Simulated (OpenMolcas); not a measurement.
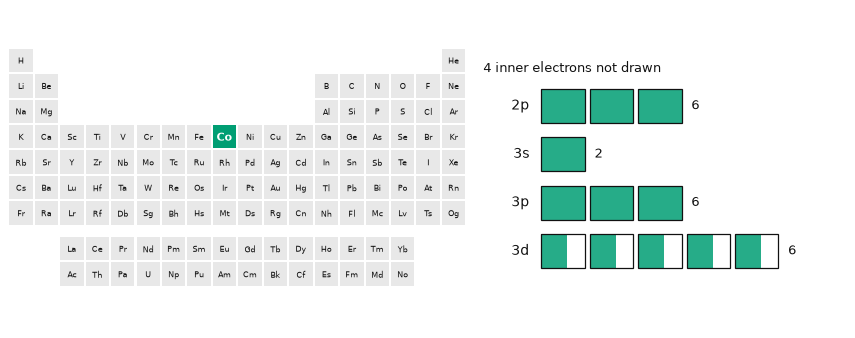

Left, the place of cobalt in the periodic table; right, the outer shells of the leading configuration of the lowest level: a box for each of the 2l + 1 orbitals, shaded by the share of the shell that is filled, with the electron count at the right.

Co³⁺: multiconfigurational calculation (part 1 of 2)

Co³⁺, among 6 point charges of −2 e at 1.62 Å, tetragonal octahedron (D4h), axial distortion 1.06, whose field is part of the energies. Computed at this level: state-averaged CASSCF, active space 6 electrons in the shell 3d, basis ANO-RCC-VDZP, DKH2 scalar Hamiltonian, spin-orbit coupling by RASSI with atomic mean-field integrals (OpenMolcas).

Input file:
```
&GATEWAY
Coord
1

Co 0.0 0.0 0.0
Basis=ANO-RCC-VDZP
Group=XYZ
NoMove
AngMom=0.0 0.0 0.0
AMFI
XField
3 Angstrom 0
1.620000 0.000000 0.000000 -2.000000
0.000000 1.620000 0.000000 -2.000000
0.000000 0.000000 1.717200 -2.000000
&SEWARD
&RASSCF
FileOrb=start.orb
Symmetry=1
Spin=5
nActEl=6 0 0
Inactive=3 6
Ras2=5 0
CIRoot=5 5 1
SDav=5
CIMx=300
Iter=120 100
PrWF=0.3
OrbListing=Nothing
MaxOrb=0
SupSym
1
10 4 5 6 7 8 11 12 13 14 15
0
>>> COPY $Project.JobIph JOB001
&RASSCF
FileOrb=start.orb
Symmetry=1
Spin=3
nActEl=6 0 0
Inactive=3 6
Ras2=5 0
CIRoot=45 45 1
SDav=45
CIMx=300
Iter=120 100
PrWF=0.3
OrbListing=Nothing
MaxOrb=0
SupSym
1
10 4 5 6 7 8 11 12 13 14 15
0
>>> COPY $Project.JobIph JOB002
&RASSCF
FileOrb=start.orb
Symmetry=1
Spin=1
nActEl=6 0 0
Inactive=3 6
Ras2=5 0
CIRoot=50 50 1
SDav=50
CIMx=300
Iter=120 100
PrWF=0.3
OrbListing=Nothing
MaxOrb=0
SupSym
1
10 4 5 6 7 8 11 12 13 14 15
0
>>> COPY $Project.JobIph JOB003
&RASSI
NrOfJobIphs=3 5 45 50
1 2 3 4 5
1 2 3 4 5 6 7 8 9 10 11 12 13 14 15 16 17 18 19 20 21 22 23 24 25 26 27
28 29 30 31 32 33 34 35 36 37 38 39 40 41 42 43 44 45
1 2 3 4 5 6 7 8 9 10 11 12 13 14 15 16 17 18 19 20 21 22 23 24 25 26 27
28 29 30 31 32 33 34 35 36 37 38 39 40 41 42 43 44 45 46 47 48 49 50
IphNames
JOB001
JOB002
JOB003
EJob
SpinOrbit
DIPRint=1.0
SOCoupling=1000.0
Subsets=2
Property=9
'ANGMOM' 1 'ANGMOM' 2 'ANGMOM' 3 'MLTPL  1' 1 'MLTPL  1' 2 'MLTPL  1' 3
'AMFI' 1 'AMFI' 2 'AMFI' 3
SOProperty=3
'ANGMOM' 1 'ANGMOM' 2 'ANGMOM' 3
```

The file start.orb holds starting orbitals from an earlier step. A driver script formed the levels outside the program, from RASSI's spin-orbit matrix and the active-space energies, averaged over the components of each term or state.

Hardware: 1 thread of Arm Neoverse V1, 24 GiB of memory available, shared host.

Command:
```bash
OMP_NUM_THREADS=1 MOLCAS_MEM=1689 MOLCAS_PROJECT=a pymolcas a.inp > a.log  # once for each step of the input, in one work folder
```

Log (extracts):
```
--- SEWARD ---
Basis set label: CO.ANO-RCC...5S4P2D1F.

      Electronic valence basis set:
      ------------------
      Associated Effective Charge  27.000000 au
      Associated Actual Charge     27.000000 au
      Nuclear Model: Point charge

      Shell  nPrim  nBasis  Cartesian Spherical Contaminant
         s      21       5        X
         p      15       4        X
         d      10       2                 X
         f       6       1                 X
                  Relativistic Douglas-Kroll-Hess integrals:
                    - DKH order of Hamiltonian: 2
                    - DKH order of Properties : 0
                  Atomic mean-field integrals
--- RASSCF ---
Wave function specifications:
      -----------------------------

      Number of closed shell electrons          18
      Number of electrons in active shells       6
      Max number of holes in RAS1 space          0
      Max nr of electrons in RAS3 space          0
      Number of inactive orbitals                9
      Number of active orbitals                  5
      Number of secondary orbitals              20
      Spin quantum number                      2.0
      State symmetry                             1
Orbital specifications:
      -----------------------

      Symmetry species                           1   2
                                                ag  au
      Frozen orbitals                            0   0
      Inactive orbitals                          3   6
      Active orbitals                            5   0
      RAS1 orbitals                              0   0
      RAS2 orbitals                              5   0
      RAS3 orbitals                              0   0
      Secondary orbitals                         7  13
      Deleted orbitals                           0   0
      Number of basis functions                 15  19
      Number of CSFs                             5
      Number of root(s) required                 5
      Iter CI   SX   CI       RASSCF       Energy    max ROT     max BLB   max BLB  Level Ln srch  Step   QN
          iter iter root      energy       change     param      element    value   shift minimum  type update
 Nr of preliminary CI iterations:   1
      Total energies have been shifted. Add                -1000.00 au
        1   1    6    0  -401.08902628    0.00E+00  -1.89E-01*   8  15 1  5.21E-01*  0.00   0.00    SX    NO
        2   1    7    0  -401.33728247   -2.48E-01*  9.29E-02    6  12 2  3.54E-01*  0.00   0.00    SX    NO
        3   1    6    0  -401.36594394   -2.87E-02* -6.93E-02    5  11 2 -1.87E-01*  0.00   0.00    SX    NO
        4   1    6    0  -401.38247021   -1.65E-02*  5.12E-02    6  12 2  1.48E-01*  0.00   0.00    SX    NO
        5   1    6    0  -401.38853240   -6.06E-03* -2.05E-02    5  11 2 -1.09E-01*  0.00   0.56    LS   YES
        6   1    5    0  -401.39849905   -9.97E-03* -2.58E-03    4  11 1  7.26E-03*  0.00   1.10    QN   YES
        7   1    4    0  -401.39858755   -8.85E-05*  6.22E-05    6  12 2  8.76E-04*  0.00   0.98    QN   YES
        8   1    4    0  -401.39858781   -2.55E-07* -9.85E-06    6  12 2  1.02E-04*  0.00   1.14    QN   YES
        9   1    3    0  -401.39858781   -4.55E-09  -4.77E-07    4  11 1  9.76E-07   0.00   1.01    QN   YES
      Convergence after  9 iterations
       10   1    3    0  -401.39858781   -2.50E-12  -4.77E-07    8  15 1 -1.28E-07   0.00   1.01    QN   YES
      Natural orbitals and occupation numbers for root  1
      sym 1:   1.000000   1.000000   1.000000   2.000000   1.000000
      Natural orbitals and occupation numbers for root  2
      sym 1:   1.000000   2.000000   1.000000   1.000000   1.000000
      Natural orbitals and occupation numbers for root  3
      sym 1:   2.000000   1.000000   1.000000   1.000000   1.000000
::    RASSCF root number  1 Total energy:  -1401.41798671
::    RASSCF root number  2 Total energy:  -1401.41798671
::    RASSCF root number  3 Total energy:  -1401.40935262
::    RASSCF root number  4 Total energy:  -1401.38204138
::    RASSCF root number  5 Total energy:  -1401.36557164
--- RASSCF ---
Wave function specifications:
      -----------------------------

      Number of closed shell electrons          18
      Number of electrons in active shells       6
      Max number of holes in RAS1 space          0
      Max nr of electrons in RAS3 space          0
      Number of inactive orbitals                9
      Number of active orbitals                  5
      Number of secondary orbitals              20
      Spin quantum number                      1.0
      State symmetry                             1
Orbital specifications:
      -----------------------

      Symmetry species                           1   2
                                                ag  au
      Frozen orbitals                            0   0
      Inactive orbitals                          3   6
      Active orbitals                            5   0
      RAS1 orbitals                              0   0
      RAS2 orbitals                              5   0
      RAS3 orbitals                              0   0
      Secondary orbitals                         7  13
      Deleted orbitals                           0   0
      Number of basis functions                 15  19
      Number of CSFs                            45
      Number of root(s) required                45
      Iter CI   SX   CI       RASSCF       Energy    max ROT     max BLB   max BLB  Level Ln srch  Step   QN
          iter iter root      energy       change     param      element    value   shift minimum  type update
 Nr of preliminary CI iterations:   1
      Total energies have been shifted. Add                -1000.00 au
        1   1    3    0  -401.22048789    0.00E+00   1.07E-02    8  15 1 -2.22E-02*  0.00   0.00    SX    NO
        2   1    5    0  -401.22100216   -5.14E-04* -5.66E-03    4  12 2 -2.33E-02*  0.00   0.00    SX    NO
        3   1    5    0  -401.22113308   -1.31E-04* -4.80E-03    4  12 2  1.51E-02*  0.00   0.00    SX    NO
        4   1    5    0  -401.22120760   -7.45E-05* -3.75E-03    4  12 2 -1.24E-02*  0.00   0.00    SX    NO
        5   1    5    0  -401.22125535   -4.78E-05*  1.64E-03    4  12 2  9.71E-03*  0.00   0.56    LS   YES
        6   1    4    0  -401.22133293   -7.76E-05*  1.63E-05    6  10 2  6.72E-05   0.00   1.01    QN   YES
        7   1    3    0  -401.22133294   -5.99E-09   3.95E-07    4  12 2 -2.63E-06   0.00   1.01    QN   YES
      Convergence after  7 iterations
        8   1    3    0  -401.22133294   -6.37E-12   3.95E-07    4  12 2 -4.86E-07   0.00   1.01    QN   YES
      Natural orbitals and occupation numbers for root  1
      sym 1:   1.905038   1.118644   1.850703   0.952017   0.173598
      Natural orbitals and occupation numbers for root  2
      sym 1:   1.850703   1.905038   1.118644   0.173598   0.952017
      Natural orbitals and occupation numbers for root  3
      sym 1:   1.909437   1.909437   0.104240   1.045461   1.031425
::    RASSCF root number  1 Total energy:  -1401.32192035
::    RASSCF root number  2 Total energy:  -1401.32192035
::    RASSCF root number  3 Total energy:  -1401.31757088
::    RASSCF root number  4 Total energy:  -1401.30903424
::    RASSCF root number  5 Total energy:  -1401.30284200
::    RASSCF root number  6 Total energy:  -1401.30284200
::    RASSCF root number  7 Total energy:  -1401.29381281
::    RASSCF root number  8 Total energy:  -1401.29344495
::    RASSCF root number  9 Total energy:  -1401.29344495
::    RASSCF root number 10 Total energy:  -1401.28303722
::    RASSCF root number 11 Total energy:  -1401.27830946
::    RASSCF root number 12 Total energy:  -1401.27830946
::    RASSCF root number 13 Total energy:  -1401.27628657
::    RASSCF root number 14 Total energy:  -1401.27566023
::    RASSCF root number 15 Total energy:  -1401.27546790
::    RASSCF root number 16 Total energy:  -1401.27029834
::    RASSCF root number 17 Total energy:  -1401.27029834
::    RASSCF root number 18 Total energy:  -1401.25692674
::    RASSCF root number 19 Total energy:  -1401.25552786
::    RASSCF root number 20 Total energy:  -1401.25552786
::    RASSCF root number 21 Total energy:  -1401.25406806
::    RASSCF root number 22 Total energy:  -1401.25380614
::    RASSCF root number 23 Total energy:  -1401.25380614
::    RASSCF root number 24 Total energy:  -1401.24857079
::    RASSCF root number 25 Total energy:  -1401.24421213
::    RASSCF root number 26 Total energy:  -1401.23884056
::    RASSCF root number 27 Total energy:  -1401.23232870
::    RASSCF root number 28 Total energy:  -1401.21983195
::    RASSCF root number 29 Total energy:  -1401.21838317
::    RASSCF root number 30 Total energy:  -1401.21838317
--- RASSCF ---
Wave function specifications:
      -----------------------------

      Number of closed shell electrons          18
      Number of electrons in active shells       6
      Max number of holes in RAS1 space          0
      Max nr of electrons in RAS3 space          0
      Number of inactive orbitals                9
      Number of active orbitals                  5
      Number of secondary orbitals              20
      Spin quantum number                      0.0
      State symmetry                             1
Orbital specifications:
      -----------------------

      Symmetry species                           1   2
                                                ag  au
      Frozen orbitals                            0   0
      Inactive orbitals                          3   6
      Active orbitals                            5   0
      RAS1 orbitals                              0   0
      RAS2 orbitals                              5   0
      RAS3 orbitals                              0   0
      Secondary orbitals                         7  13
      Deleted orbitals                           0   0
      Number of basis functions                 15  19
      Number of CSFs                            50
      Number of root(s) required                50
      Iter CI   SX   CI       RASSCF       Energy    max ROT     max BLB   max BLB  Level Ln srch  Step   QN
          iter iter root      energy       change     param      element    value   shift minimum  type update
 Nr of preliminary CI iterations:   1
      Total energies have been shifted. Add                -1000.00 au
        1   1    4    0  -401.13312710    0.00E+00   4.83E-03    6  13 1 -9.03E-03*  0.00   0.00    SX    NO
        2   1    5    0  -401.13325461   -1.28E-04*  2.93E-03    4  12 2 -1.16E-02*  0.00   0.00    SX    NO
        3   1    5    0  -401.13328661   -3.20E-05*  2.45E-03    4  12 2  7.59E-03*  0.00   0.00    SX    NO
        4   1    5    0  -401.13330533   -1.87E-05* -1.92E-03    4  12 2 -6.24E-03*  0.00   0.00    SX    NO
        5   1    5    0  -401.13331723   -1.19E-05*  8.47E-04    4  12 2  4.91E-03*  0.00   0.56    LS   YES
        6   1    3    0  -401.13333715   -1.99E-05* -5.05E-06    5  14 1  1.43E-05   0.00   1.00    QN   YES
        7   1    3    0  -401.13333715   -5.21E-10  -2.58E-07    4  12 2 -2.07E-06   0.00   1.04    QN   YES
      Convergence after  7 iterations
        8   1    3    0  -401.13333715   -3.18E-12  -2.58E-07    4  12 2 -2.97E-07   0.00   1.04    QN   YES
      Natural orbitals and occupation numbers for root  1
      sym 1:   1.937941   1.937941   1.932425   0.107473   0.084219
      Natural orbitals and occupation numbers for root  2
      sym 1:   1.807292   1.163510   1.948247   0.854121   0.226830
      Natural orbitals and occupation numbers for root  3
      sym 1:   1.163510   1.807292   1.948247   0.854121   0.226830
::    RASSCF root number  1 Total energy:  -1401.29118458
::    RASSCF root number  2 Total energy:  -1401.26803392
::    RASSCF root number  3 Total energy:  -1401.26803392
::    RASSCF root number  4 Total energy:  -1401.26502315
::    RASSCF root number  5 Total energy:  -1401.24373045
::    RASSCF root number  6 Total energy:  -1401.24373045
::    RASSCF root number  7 Total energy:  -1401.24218843
::    RASSCF root number  8 Total energy:  -1401.23679420
::    RASSCF root number  9 Total energy:  -1401.22690074
::    RASSCF root number 10 Total energy:  -1401.22600857
::    RASSCF root number 11 Total energy:  -1401.22569138
::    RASSCF root number 12 Total energy:  -1401.21870448
::    RASSCF root number 13 Total energy:  -1401.21870448
::    RASSCF root number 14 Total energy:  -1401.21554734
::    RASSCF root number 15 Total energy:  -1401.21180511
::    RASSCF root number 16 Total energy:  -1401.21060616
::    RASSCF root number 17 Total energy:  -1401.21060616
::    RASSCF root number 18 Total energy:  -1401.19607459
::    RASSCF root number 19 Total energy:  -1401.19594802
::    RASSCF root number 20 Total energy:  -1401.19348985
::    RASSCF root number 21 Total energy:  -1401.19074644
::    RASSCF root number 22 Total energy:  -1401.19074644
::    RASSCF root number 23 Total energy:  -1401.18494694
::    RASSCF root number 24 Total energy:  -1401.17891414
::    RASSCF root number 25 Total energy:  -1401.17891414
::    RASSCF root number 26 Total energy:  -1401.16904101
::    RASSCF root number 27 Total energy:  -1401.15425408
::    RASSCF root number 28 Total energy:  -1401.14751042
::    RASSCF root number 29 Total energy:  -1401.13607902
::    RASSCF root number 30 Total energy:  -1401.13528360
```

(Continued in part 2.) Outcome of the run: converged.

Cost: the OpenMolcas run behind this took 22 s of wall time on one thread of Arm Neoverse V1. The machine was shared with other jobs, which can slow a run.
